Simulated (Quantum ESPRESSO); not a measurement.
## Bilayer T-TiS2: surface electronic structure

Aim: the bands that angle-resolved photoemission would see on bilayer T-TiS2, and the vacuum level.

Main program and level: Quantum ESPRESSO 7.5; DFT, PBE, plane waves, ultrasoft GBRV pseudopotentials, scalar-relativistic.

## Step 1: Set-up

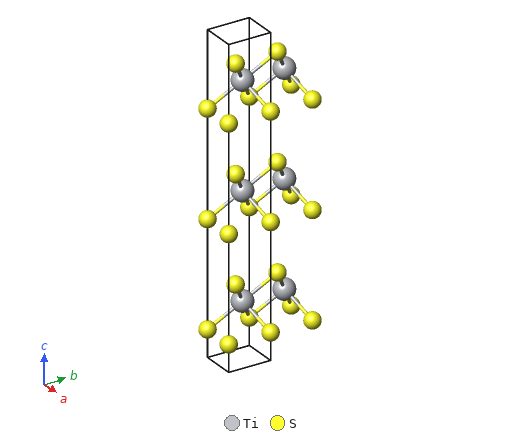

Start, viewed slightly off an axis; titanium light grey, sulfur yellow. 1×2×1 cells are drawn. Bonds to atoms that aren't drawn are left out. Some periodic images of atoms are drawn too.

Structure file:

```cif
data_structure
_symmetry_space_group_name_H-M 'P 1'
_symmetry_Int_Tables_number 1
_cell_length_a 3.4257
_cell_length_b 3.4257
_cell_length_c 18.0518
_cell_angle_alpha 90.000
_cell_angle_beta 90.000
_cell_angle_gamma 120.000
_cell_volume 183.47
loop_
_atom_site_label
_atom_site_type_symbol
_atom_site_fract_x
_atom_site_fract_y
_atom_site_fract_z
_atom_site_occupancy
Ti1 Ti 0.33333 0.66667 0.16314 1
Ti2 Ti 0.33333 0.66667 0.83708 1
Ti3 Ti 0.33333 0.66667 0.49979 1
S4 S 0.00000 0.00000 0.42209 1
S5 S 0.00000 0.00000 0.08559 1
S6 S 0.00000 0.00000 0.75928 1
S7 S 0.66667 0.33333 0.24088 1
S8 S 0.66667 0.33333 0.91468 1
S9 S 0.66667 0.33333 0.57746 1
```

## Step 2: The crystal that the slab is cut from: self-consistent run

The crystal itself, as given and without relaxation, is the reference for what the surface changes.

Contents of scf.in:

```
&control
  calculation = 'scf'
  prefix = 'pes'
  outdir = './tmp'
  pseudo_dir = './pp'
  tprnfor = .true.
  tstress = .true.
/
&system
  ibrav = 0
  nat = 9
  ntyp = 2
  ecutwfc = 40.0
  ecutrho = 200.0
  occupations = 'smearing'
  nbnd = 48
  smearing = 'fd'
  degauss = 0.00367
/
&electrons
  conv_thr = 9e-09
  mixing_beta = 0.5
  electron_maxstep = 120
/
ATOMIC_SPECIES
Ti 47.8670 ti_pbe_v1.4.uspp.F.UPF
S 32.0600 s_pbe_v1.4.uspp.F.UPF
CELL_PARAMETERS angstrom
 3.425741693 0.000000000 0.000000000
 -1.712870846 2.966779333 0.000000000
 0.000000000 0.000000000 18.051764491
ATOMIC_POSITIONS crystal
Ti 0.333333333 0.666666667 0.163140890
Ti 0.333333333 0.666666667 0.837081630
Ti 0.333333333 0.666666667 0.499787610
S 0.000000000 0.000000000 0.422094390
S 0.000000000 0.000000000 0.085594680
S 0.000000000 0.000000000 0.759283810
S 0.666666667 0.333333333 0.240879460
S 0.666666667 0.333333333 0.914682480
S 0.666666667 0.333333333 0.577455040
K_POINTS automatic
12 12 4 0 0 0
```

Started as:

```
> OMP_NUM_THREADS=1 mpirun -n 8 pw.x -nk 8 -in scf.in > scf.out
```

What it wrote:

```text
Program PWSCF v.7.5 starts

     This program is part of the open-source Quantum ESPRESSO suite
     for quantum simulation of materials; please cite
         "P. Giannozzi et al., J. Phys.:Condens. Matter 21 395502 (2009);
         "P. Giannozzi et al., J. Phys.:Condens. Matter 29 465901 (2017);
         "P. Giannozzi et al., J. Chem. Phys. 152 154105 (2020);
          URL
     in publications or presentations arising from this work. More details at

     Parallel version (MPI & OpenMP), running on       8 processor cores
     Number of MPI processes:                 8
     Threads/MPI process:                     1

     MPI processes distributed on     1 nodes
     130332 MiB available memory on the printing compute node when the environment starts

     Current dimensions of program PWSCF are:
     Max number of different atomic species (ntypx) = 10
     Max number of k-points (npk) =  40000
     Max angular momentum in pseudopotentials (lmaxx) =  4
     Message from routine setup:
     using ibrav=0 with symmetry is DISCOURAGED, use correct ibrav instead

     K-points division:     npool     =       8
     Subspace diagonalization in iterative solution of the eigenvalue problem:
     a serial algorithm will be used

     G-vector sticks info
     --------------------
     sticks:   dense  smooth     PW     G-vecs:    dense   smooth      PW
     Sum         583     463    139                59319    42191    7065

     Using Slab Decomposition

     bravais-lattice index     =            0
     lattice parameter (alat)  =       6.4737  a.u.
     unit-cell volume          =    1238.1011 (a.u.)^3
     number of atoms/cell      =            9
     number of atomic types    =            2
     number of electrons       =        72.00
     number of Kohn-Sham states=           48
     kinetic-energy cutoff     =      40.0000  Ry
     charge density cutoff     =     200.0000  Ry
     scf convergence threshold =      9.0E-09
     mixing beta               =       0.5000
     number of iterations used =            8  plain     mixing
     Exchange-correlation=  SLA  PW   PBX  PBC
                           (   1   4   3   4   0   0   0)

     celldm(1)=   6.473714  celldm(2)=   0.000000  celldm(3)=   0.000000
     celldm(4)=   0.000000  celldm(5)=   0.000000  celldm(6)=   0.000000

     crystal axes: (cart. coord. in units of alat)
               a(1) = (   1.000000   0.000000   0.000000 )
               a(2) = (  -0.500000   0.866025   0.000000 )
               a(3) = (   0.000000   0.000000   5.269447 )

     reciprocal axes: (cart. coord. in units 2 pi/alat)
               b(1) = (  1.000000  0.577350 -0.000000 )
               b(2) = (  0.000000  1.154701  0.000000 )
               b(3) = (  0.000000 -0.000000  0.189773 )

     PseudoPot. # 1 for Ti read from file:
     ./pp/ti_pbe_v1.4.uspp.F.UPF
     Pseudo is Ultrasoft + core correction, Zval = 12.0
     Generated by new atomic code, or converted to UPF format
     Using radial grid of  851 points,  6 beta functions with:
                l(1) =   0
                l(2) =   0
                l(3) =   1
                l(4) =   1
                l(5) =   2
                l(6) =   2
     Q(r) pseudized with  6 coefficients,  rinner =    1.000   1.000   1.000
                                                       1.000   1.000

     PseudoPot. # 2 for S  read from file:
     ./pp/s_pbe_v1.4.uspp.F.UPF
     Pseudo is Ultrasoft + core correction, Zval =  6.0
     Generated by new atomic code, or converted to UPF format
     Using radial grid of  907 points,  6 beta functions with:
                l(1) =   0
                l(2) =   0
                l(3) =   1
                l(4) =   1
                l(5) =   2
                l(6) =   2
     Q(r) pseudized with  8 coefficients,  rinner =    1.300   1.300   1.300
                                                       1.300   1.300

     atomic species   valence    mass     pseudopotential
     Ti               12.00    47.86700     Ti( 1.00)
     S                 6.00    32.06000     S ( 1.00)

      6 Sym. Ops. (no inversion) found

   Cartesian axes

     site n.     atom                  positions (alat units)
         1        Ti     tau(   1) = (  -0.0000000   0.5773503   0.8596623  )
         2        Ti     tau(   2) = (  -0.0000000   0.5773503   4.4109573  )
         3        Ti     tau(   3) = (  -0.0000000   0.5773503   2.6336044  )
         4        S      tau(   4) = (   0.0000000   0.0000000   2.2242040  )
         5        S      tau(   5) = (   0.0000000   0.0000000   0.4510366  )
         6        S      tau(   6) = (   0.0000000   0.0000000   4.0010058  )
         7        S      tau(   7) = (   0.5000000   0.2886751   1.2693016  )
         8        S      tau(   8) = (   0.5000000   0.2886751   4.8198709  )
         9        S      tau(   9) = (   0.5000000   0.2886751   3.0428688  )

     number of k points=    69  Fermi-Dirac smearing, width (Ry)=  0.0037
                       cart. coord. in units 2pi/alat
        k(    1) = (   0.0000000   0.0000000   0.0000000), wk =   0.0034722
        k(    2) = (   0.0000000   0.0000000   0.0474433), wk =   0.0069444
        k(    3) = (   0.0000000   0.0000000  -0.0948866), wk =   0.0034722
        k(    4) = (   0.0000000   0.0962250   0.0000000), wk =   0.0208333
        k(    5) = (   0.0000000   0.0962250   0.0474433), wk =   0.0208333
        k(    6) = (   0.0000000   0.0962250  -0.0948866), wk =   0.0208333
        k(    7) = (   0.0000000   0.1924501   0.0000000), wk =   0.0208333
        k(    8) = (   0.0000000   0.1924501   0.0474433), wk =   0.0208333
        k(    9) = (   0.0000000   0.1924501  -0.0948866), wk =   0.0208333
        k(   10) = (   0.0000000   0.2886751   0.0000000), wk =   0.0208333
        k(   11) = (   0.0000000   0.2886751   0.0474433), wk =   0.0208333
        k(   12) = (   0.0000000   0.2886751  -0.0948866), wk =   0.0208333
        k(   13) = (   0.0000000   0.3849002   0.0000000), wk =   0.0208333
        k(   14) = (   0.0000000   0.3849002   0.0474433), wk =   0.0208333
        k(   15) = (   0.0000000   0.3849002  -0.0948866), wk =   0.0208333
        k(   16) = (   0.0000000   0.4811252   0.0000000), wk =   0.0208333
[...]
k(   62) = (   0.0000000  -0.4811252   0.0474433), wk =   0.0208333
        k(   63) = (  -0.0833333  -0.2405626   0.0474433), wk =   0.0416667
        k(   64) = (  -0.0833333  -0.3367877   0.0474433), wk =   0.0416667
        k(   65) = (  -0.0833333  -0.4330127   0.0474433), wk =   0.0416667
[...]
-26.8995 -26.8995 -26.8985 -26.8985  -6.6515  -6.6194  -6.4900  -5.4736
    -5.2542  -5.2241   2.0668   2.1524   2.9089   4.1198   4.1198   4.1262
     4.1262   4.1379   4.1379   4.8490   6.0711   6.1741   6.8902   6.8902
[...]
k = 0.0000 0.0962 0.0000 (  5337 PWs)   bands (ev):

[...]
k = 0.0000 0.0962 0.0474 (  5340 PWs)   bands (ev):

[...]
k = 0.0000 0.0962-0.0949 (  5330 PWs)   bands (ev):

[...]
k = 0.0000 0.1925 0.0000 (  5301 PWs)   bands (ev):

[...]
k = 0.0000 0.1925 0.0474 (  5327 PWs)   bands (ev):

[...]
k = 0.0000 0.1925-0.0949 (  5328 PWs)   bands (ev):

[...]
k = 0.0000 0.2887 0.0000 (  5319 PWs)   bands (ev):

[...]
k = 0.0000 0.2887 0.0474 (  5302 PWs)   bands (ev):

[...]
k = 0.0000 0.2887-0.0949 (  5312 PWs)   bands (ev):

[...]
k = 0.0000 0.3849 0.0000 (  5287 PWs)   bands (ev):

[...]
k = 0.0000 0.3849 0.0474 (  5292 PWs)   bands (ev):

[...]
k = 0.0000 0.3849-0.0949 (  5294 PWs)   bands (ev):

[...]
k = 0.0000 0.4811 0.0000 (  5284 PWs)   bands (ev):

[...]
k = 0.0000 0.4811 0.0474 (  5271 PWs)   bands (ev):

[...]
k = 0.0000 0.4811-0.0949 (  5268 PWs)   bands (ev):

[...]
k = 0.0000-0.5774 0.0000 (  5238 PWs)   bands (ev):

[...]
k = 0.0000-0.5774 0.0474 (  5262 PWs)   bands (ev):

[...]
k = 0.0000-0.5774-0.0949 (  5256 PWs)   bands (ev):

[...]
k = 0.0833 0.1443 0.0000 (  5331 PWs)   bands (ev):

[...]
k = 0.0833 0.1443 0.0474 (  5334 PWs)   bands (ev):

[...]
k = 0.0833 0.1443-0.0949 (  5322 PWs)   bands (ev):

[...]
k = 0.0833 0.2406 0.0000 (  5316 PWs)   bands (ev):

[...]
k = 0.0833 0.2406 0.0474 (  5319 PWs)   bands (ev):

[...]
k = 0.0833 0.2406-0.0949 (  5312 PWs)   bands (ev):

[...]
k = 0.0833 0.3368-0.0949 (  5302 PWs)   bands (ev):

[...]
k = 0.0833 0.4330-0.0949 (  5264 PWs)   bands (ev):

[...]
k = 0.0833 0.5292-0.0949 (  5266 PWs)   bands (ev):

[...]
k = 0.1667 0.2887-0.0949 (  5308 PWs)   bands (ev):

[...]
k = 0.1667 0.3849-0.0949 (  5282 PWs)   bands (ev):

[...]
k = 0.1667 0.4811-0.0949 (  5262 PWs)   bands (ev):

[...]
k = 0.1667 0.5774 0.0000 (  5280 PWs)   bands (ev):

[...]
k = 0.1667 0.5774 0.0474 (  5270 PWs)   bands (ev):

[...]
k = 0.1667 0.5774-0.0949 (  5278 PWs)   bands (ev):

[...]
k = 0.2500 0.4330 0.0000 (  5251 PWs)   bands (ev):

[...]
k = 0.2500 0.4330 0.0474 (  5266 PWs)   bands (ev):

[...]
k = 0.2500 0.4330-0.0949 (  5262 PWs)   bands (ev):

[...]
k = 0.2500 0.5292 0.0000 (  5280 PWs)   bands (ev):

[...]
k = 0.2500 0.5292 0.0474 (  5279 PWs)   bands (ev):

[...]
k = 0.2500 0.5292-0.0949 (  5278 PWs)   bands (ev):

[...]
k = 0.3333 0.5774 0.0000 (  5256 PWs)   bands (ev):

[...]
k = 0.3333 0.5774 0.0474 (  5268 PWs)   bands (ev):

[...]
k = 0.3333 0.5774-0.0949 (  5274 PWs)   bands (ev):

[...]
k = 0.0000-0.0962 0.0474 (  5340 PWs)   bands (ev):

[...]
k = 0.0000-0.1925 0.0474 (  5327 PWs)   bands (ev):

[...]
k = 0.0000-0.2887 0.0474 (  5302 PWs)   bands (ev):

[...]
k = 0.0000-0.3849 0.0474 (  5292 PWs)   bands (ev):

[...]
k = 0.0000-0.4811 0.0474 (  5271 PWs)   bands (ev):

[...]
k =-0.0833-0.2406 0.0474 (  5319 PWs)   bands (ev):

[...]
k =-0.0833-0.3368 0.0474 (  5305 PWs)   bands (ev):

[...]
k =-0.0833-0.4330 0.0474 (  5272 PWs)   bands (ev):

[...]
k =-0.0833-0.5292 0.0474 (  5258 PWs)   bands (ev):

[...]
k =-0.1667-0.3849 0.0474 (  5280 PWs)   bands (ev):

[...]
k =-0.1667-0.4811 0.0474 (  5265 PWs)   bands (ev):

[...]
4.6596   5.0087   5.1633   5.2966   7.6796   7.7285   7.8428   8.4098
     8.4622   8.5259   8.6429   8.6939   8.7027   9.9146   9.9802  10.0573

          k =-0.2500-0.5292 0.0474 (  5279 PWs)   bands (ev):

   -50.7086 -50.7058 -50.7047 -27.0027 -27.0005 -26.9997 -26.9669 -26.9646
   -26.9637 -26.9247 -26.9217 -26.9209  -4.9903  -4.9622  -4.9513  -4.9131
    -4.9067  -4.8860   2.3954   2.4172   2.4402   2.7131   2.7976   2.9054
     3.4411   3.4648   3.5211   4.1398   4.2360   4.2677   4.4167   4.4615
     4.6737   4.7664   4.8752   4.8916   7.9523   7.9591   8.0186   8.4321
     8.5529   8.5646   8.5744   8.5987   8.6727   9.8603   9.9526  10.1081

     the Fermi energy is     6.9568 ev

!    total energy              =    -503.20060034 Ry
     estimated scf accuracy    <          4.5E-09 Ry
     smearing contrib. (-TS)   =      -0.00056025 Ry
     internal energy E=F+TS    =    -503.20004008 Ry

     The total energy is F=E-TS. E is the sum of the following terms:
     one-electron contribution =    -274.86949444 Ry
     hartree contribution      =     159.29713379 Ry
     xc contribution           =    -104.70531287 Ry
     ewald contribution        =    -282.92236656 Ry

     convergence has been achieved in  18 iterations

     negative rho (up, down):  4.842E-03 0.000E+00

     Forces acting on atoms (cartesian axes, Ry/au):

     atom    1 type  1   force =     0.00000000    0.00000000    0.00101336
     atom    2 type  1   force =     0.00000000   -0.00000000   -0.00102451
     atom    3 type  1   force =     0.00000000   -0.00000000   -0.00012319
     atom    4 type  2   force =     0.00000000   -0.00000000   -0.00490296
     atom    5 type  2   force =     0.00000000    0.00000000   -0.00473302
     atom    6 type  2   force =     0.00000000    0.00000000   -0.00449874
     atom    7 type  2   force =     0.00000000    0.00000000    0.00492947
     atom    8 type  2   force =     0.00000000    0.00000000    0.00424532
     atom    9 type  2   force =     0.00000000    0.00000000    0.00509427

     Total force =     0.011707     Total SCF correction =     0.000280

     Computing stress (Cartesian axis) and pressure

     negative rho (up, down):  4.842E-03 0.000E+00
          total   stress  (Ry/bohr**3)                   (kbar)     P=        5.74
   0.00000640  -0.00000000   0.00000000            0.94       -0.00        0.00
  -0.00000000   0.00000640   0.00000000           -0.00        0.94        0.00
  -0.00000000  -0.00000000   0.00010425           -0.00       -0.00       15.34

     XML data file, charge density, pseudopotentials, collected wavefunctions

     Called by init_run:

     Called by electrons:

     Called by c_bands:

     Called by *egterg:

     Called by h_psi:
                                        0.00s GPU  (     915 calls)

     General routines

     Parallel routines

=------------------------------------------------------------------------------=
   JOB DONE.
=------------------------------------------------------------------------------=
```

Wall time 94 s (8 MPI ranks of Arm Neoverse V2, shared host).

This step gave:

```
free energy  : -6846.3929 eV
Fermi energy : 6.957 eV
pressure     : 0.5740 GPa
```

The run ends at a pressure of 0.57 GPa, with forces up to 0.13 eV/Å.

(Continued in part 2 of 9.)

[Logs are printed without paths, hosts, clocks, repeated set-up lines and the standing remarks that a program may print on its own settings, such as how far it seeks lower states.]

[Hosts, paths, dates, database ids (printed as entryN), source tags and the programs' standing remarks are cut or masked in the printed files.]

[Maps of the electrostatic potential energy from the unnamed code leave out the sawtooth potential of an applied field or a dipole correction, so their vacuum need not be flat; work functions include it.]
